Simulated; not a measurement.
# Electron bands of MgTe

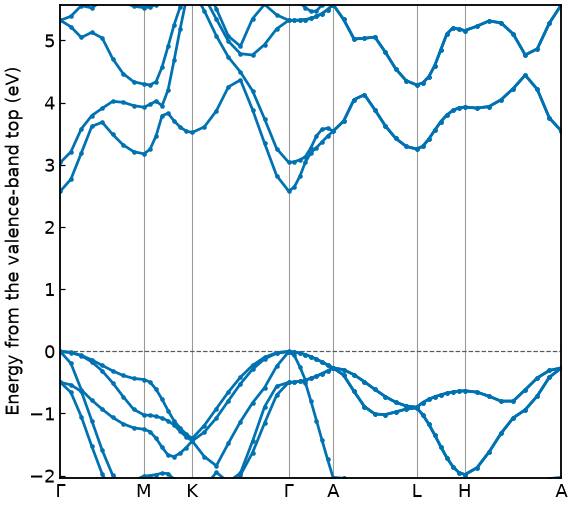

MgTe, hexagonal, space group P6₃mc (No. 186); a = 4.540 Å and c = 7.388 Å. The bands below were calculated with the PBE functional (a plane-wave cutoff of 420 eV and 6 × 6 × 4 k-points). Dots are the computed points. Zero is the top of the valence band.

Both band edges lie at Γ on this path. The smallest gap on the path, 2.58 eV, is a vertical one to within 0.01 eV. Gaps from PBE tend to fall short of measured ones, often by a third or more. Spin–orbit coupling is left out; with Te in the crystal it would split and shift some of these bands, gaps included.

```
point  highest filled (eV)  lowest empty (eV)  difference (eV)
    Γ                 0.00               2.58             2.58
    M                −0.46               3.17             3.63
    K                −1.40               3.52             4.92
    A                −0.27               3.54             3.81
    L                −0.90               3.25             4.15
    H                −0.64               3.93             4.56
```

What the underlying runs cost (PBE+D3(BJ), MgTe, 4 atoms, k-mesh 6×6×4, cutoff 420 eV), all on 2 threads of Intel Xeon 6975P-C (Granite Rapids), shared host:

| run | dense mesh | wall time |
| --- | --- | --- |
| cell relaxation | – | 4 s |
| SCF, dense-mesh levels and bands, from a saved state | 18×18×8 | 18 s |
